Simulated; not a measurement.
**Geometry relaxation of Si2H6**

Si2H6, computed with RKS PBE0-D4/def2-TZVP.

Figures and captions count atoms from 1; the log counts them from 0 in places.

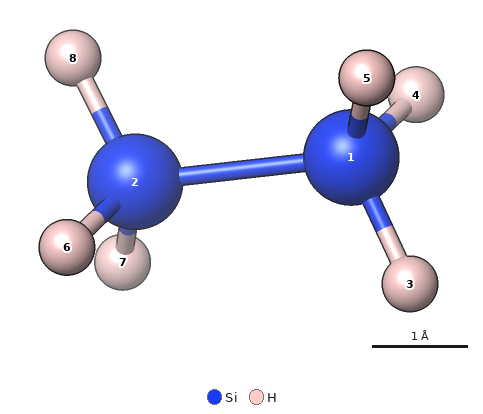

*The starting structure (ball-and-stick view, seen at a tilt; atoms are numbered from 1 in the order of the input).*

Bond lengths as drawn: H–Si 1.49 to 1.50 Å and Si–Si 2.34 Å.

## Input file
```yaml
crystal:
  periodic: [false, false, false]
  atoms:
    - {symbol: Si, position_ang: [0.303470, -0.239604, 1.937191]}
    - {symbol: Si, position_ang: [-0.211543, 0.415925, -0.247172]}
    - {symbol: H, position_ang: [-0.454743, -1.469414, 2.285867]}
    - {symbol: H, position_ang: [1.759847, -0.513459, 2.050537]}
    - {symbol: H, position_ang: [-0.064755, 0.846251, 2.883168]}
    - {symbol: H, position_ang: [-1.665286, 0.666085, -0.418811]}
    - {symbol: H, position_ang: [0.170074, -0.696091, -1.175601]}
    - {symbol: H, position_ang: [0.551259, 1.623453, -0.653918]}
basis:
  gaussian: {orbitals: def2-TZVP}
hamiltonian: {xc: pbe0, dispersion: d4}
relax: {f_tol: 0.005, max_steps: 200}
```

Run on 4 threads of AMD EPYC, 15 GiB of memory available, shared host.

Launch command:
```bash
dft run in.yaml --threads 4 --pin off --events-out ev --progress --plain --max-ram 9574MiB
```

## Output
```
Functional definition: PBE0
  name "PBE0"
  cite "Adamo & Barone, J. Chem. Phys. 110, 6158 (1999) doi:10.1063/1.478522"
  cite "Perdew, Burke & Ernzerhof, Phys. Rev. Lett. 77, 3865 (1996) doi:10.1103/PhysRevLett.77.3865"
  parent pbe
  parameter a = 0.25
  parameter kappa = 0.804
  parameter beta = 0.06672455060314922
  exchange = (1 - a)*pbe_x(kappa = kappa, mu = beta*pi^2/3) + a*exact_x
  correlation = pbe_c(beta = beta)
800 factors; their error is unknown
mean field evaluation 1: about -15845.7388 eV, gradient 1.1e1 eV
mean field evaluation 2: about -15846.0927 eV, gradient 4.7e0 eV
mean field evaluation 4: about -15846.1587 eV, gradient 1.9e-1 eV
mean field evaluation 8: about -15846.2249 eV, gradient 1.5e-2 eV
mean field -15846.22488529 eV, -582.3380235773 hartree, gradient 7.7e-5 eV, S^2 0.000000; 0 other end points of the search recorded, 0 dependent functions left out
the calculation of the forces begins
reference -15846.22491868 eV, -582.3380248046 hartree; 17, 17 occupied and 93, 93 virtual orbitals, 800 factors
relax step   1: F+E_penalty+E_count = -15846.33438384 eV  Δ(F+E_penalty+E_count) = +0.000e0 eV  max|allowed force component| = 3.050e-1 eV/Å  Δτ_max = 0.0000 Å  (20 SCF iters, accepted)
these checks for a lower state are left out or cut short: starts, cluster_reference, orbital_swaps, neighbouring_geometries, increment
800 factors; their error is unknown
mean field evaluation 16: about -15846.2282 eV, gradient 1.0e-1 eV
mean field -15846.22817609 eV, -582.3381445121 hartree, gradient 6.2e-5 eV, S^2 0.000000; 0 other end points of the search recorded, 0 dependent functions left out
the calculation of the forces begins
reference -15846.22820958 eV, -582.3381457427 hartree; 17, 17 occupied and 93, 93 virtual orbitals, 800 factors
relax step   2: F+E_penalty+E_count = -15846.33759528 eV  Δ(F+E_penalty+E_count) = -3.211e-3 eV  max|allowed force component| = 7.272e-2 eV/Å  Δτ_max = 0.0376 Å  (21 SCF iters, accepted)
these checks for a lower state are left out or cut short: starts, cluster_reference, orbital_swaps, neighbouring_geometries, increment
800 factors; their error is unknown
mean field -15846.23059450 eV, -582.3382333870 hartree, gradient 6.1e-5 eV, S^2 0.000000; 0 other end points of the search recorded, 0 dependent functions left out
the calculation of the forces begins
reference -15846.23062794 eV, -582.3382346160 hartree; 17, 17 occupied and 93, 93 virtual orbitals, 800 factors
relax step   3: F+E_penalty+E_count = -15846.34005132 eV  Δ(F+E_penalty+E_count) = -2.456e-3 eV  max|allowed force component| = 3.739e-3 eV/Å  Δτ_max = 0.0350 Å  (21 SCF iters, accepted)
800 factors; their error is unknown
mean field evaluation 32: about -15846.2306 eV, gradient 1.1e-1 eV
```

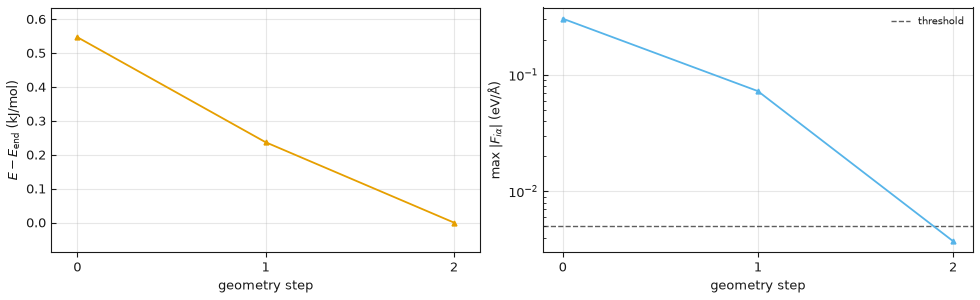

*Progress of the relaxation, step by step (the first geometry is step 0 here and step 1 in the log).*

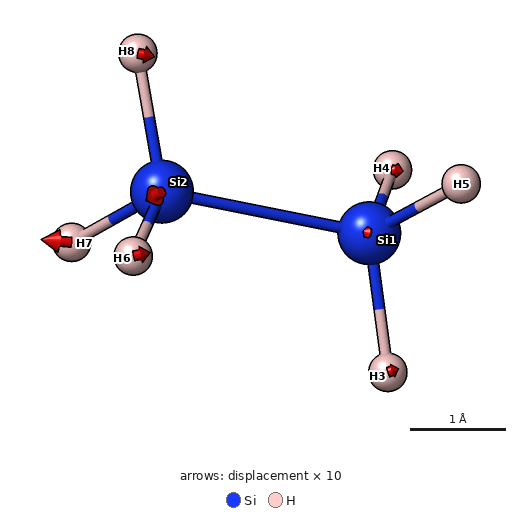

*The starting structure with the displacements as red arrows, magnified 10 times (ball-and-stick view, seen at a tilt). The two geometries are laid on each other by the best rigid fit.*

After 2 geometry steps the energy has fallen by 0.55 kJ/mol. Largest force component: 0.31 eV/Å at the start, 0.0037 eV/Å at the end. The largest move after the best rigid fit is that of H7, 0.034 Å. By element the largest moves are H 0.034 Å, Si 0.028 Å. Among the contacts that change: Si2–H7 1.498 → 1.488 Å. (Atoms are counted from 1 in the order of the input.)

```
mean field -15846.23059450 eV, -582.3382333870 hartree, gradient 6.1e-5 eV, S^2 0.000000; 1 other end points of the search recorded, 0 dependent functions left out
the calculation of the forces begins
reference -15846.23062794 eV, -582.3382346160 hartree; 17, 17 occupied and 93, 93 virtual orbitals, 800 factors
Total energy: -15846.34008477 eV, -582.3422570801 hartree
Atom 0 at     0.300832    -0.235293     1.929956 Å, force     0.001540    -0.002661     0.003665 eV/Å
Atom 1 at    -0.204308     0.394976    -0.264179 Å, force    -0.001043     0.001505    -0.003739 eV/Å
Atom 2 at    -0.452065    -1.464475     2.297622 Å, force     0.000386    -0.000786     0.001459 eV/Å
Atom 3 at     1.756572    -0.511045     2.063008 Å, force     0.000574    -0.000694     0.001453 eV/Å
Atom 4 at    -0.066584     0.849453     2.879360 Å, force    -0.000678     0.000853    -0.002846 eV/Å
Atom 5 at    -1.659988     0.669415    -0.400521 Å, force    -0.000193     0.000432    -0.000065 eV/Å
Atom 6 at     0.165293    -0.693103    -1.208987 Å, force    -0.000400     0.000929     0.000137 eV/Å
Atom 7 at     0.548571     1.623218    -0.634998 Å, force    -0.000185     0.000422    -0.000064 eV/Å
Dipole moment:    -0.000242     0.000594     0.000149 e Å
```

## Trajectory as extended XYZ (Å, eV, eV/Å), 3 frames, from step=1 to step=3
```
8
Properties=species:S:1:pos:R:3:forces:R:3 step=1 energy=-15846.33438
Si    0.3035   -0.2396    1.9372   -0.0558   0.1127  -0.0650
Si   -0.2115    0.4159   -0.2472    0.1100  -0.3050  -0.2033
H    -0.4547   -1.4694    2.2859    0.0028  -0.0132   0.0203
H     1.7598   -0.5135    2.0505    0.0113  -0.0095   0.0194
H    -0.0648    0.8463    2.8832    0.0149  -0.0193   0.0613
H    -1.6653    0.6661   -0.4188   -0.0360   0.0508   0.0452
H     0.1701   -0.6961   -1.1756   -0.0427   0.1195   0.0805
H     0.5513    1.6235   -0.6539   -0.0045   0.0640   0.0415
8
Properties=species:S:1:pos:R:3:forces:R:3 step=2 energy=-15846.33760
Si    0.2955   -0.2222    1.9333    0.0303  -0.0727  -0.0116
Si   -0.2032    0.3914   -0.2681   -0.0094   0.0233   0.0063
H    -0.4551   -1.4565    2.2859   -0.0053  -0.0159   0.0186
H     1.7507   -0.5043    2.0515    0.0184  -0.0058   0.0161
H    -0.0591    0.8404    2.9123   -0.0176   0.0269  -0.0561
H    -1.6588    0.6660   -0.4032   -0.0035  -0.0004  -0.0200
H     0.1686   -0.7014   -1.2128   -0.0120   0.0439   0.0670
H     0.5497    1.6198   -0.6376   -0.0008   0.0009  -0.0202
8
Properties=species:S:1:pos:R:3:forces:R:3 step=3 energy=-15846.34005
Si    0.3008   -0.2353    1.9300    0.0015  -0.0027   0.0037
Si   -0.2043    0.3950   -0.2642   -0.0010   0.0015  -0.0037
H    -0.4521   -1.4645    2.2976    0.0004  -0.0008   0.0015
H     1.7566   -0.5110    2.0630    0.0006  -0.0007   0.0015
H    -0.0666    0.8495    2.8794   -0.0007   0.0009  -0.0028
H    -1.6600    0.6694   -0.4005   -0.0002   0.0004  -0.0001
H     0.1653   -0.6931   -1.2090   -0.0004   0.0009   0.0001
H     0.5486    1.6232   -0.6350   -0.0002   0.0004  -0.0001
```

## Summary

```json
{"quantity": "outcome", "value": "converged"}
{"quantity": "total energy", "value": "−15846.3401 eV"}
{"quantity": "mean-field energy", "value": "−15846.2306 eV"}
{"quantity": "dispersion energy", "value": "−0.1095 eV"}
{"quantity": "SCF solution under orbital rotations", "value": "stable"}
{"quantity": "largest force (length of the vector) at the end", "value": "0.005 eV/Å"}
{"quantity": "dipole moment", "value": "0.00 D"}
{"quantity": "wall time", "value": "1.4 s (CPU time 4.7 s)"}
{"quantity": "peak memory", "value": "0.54 GiB"}
```
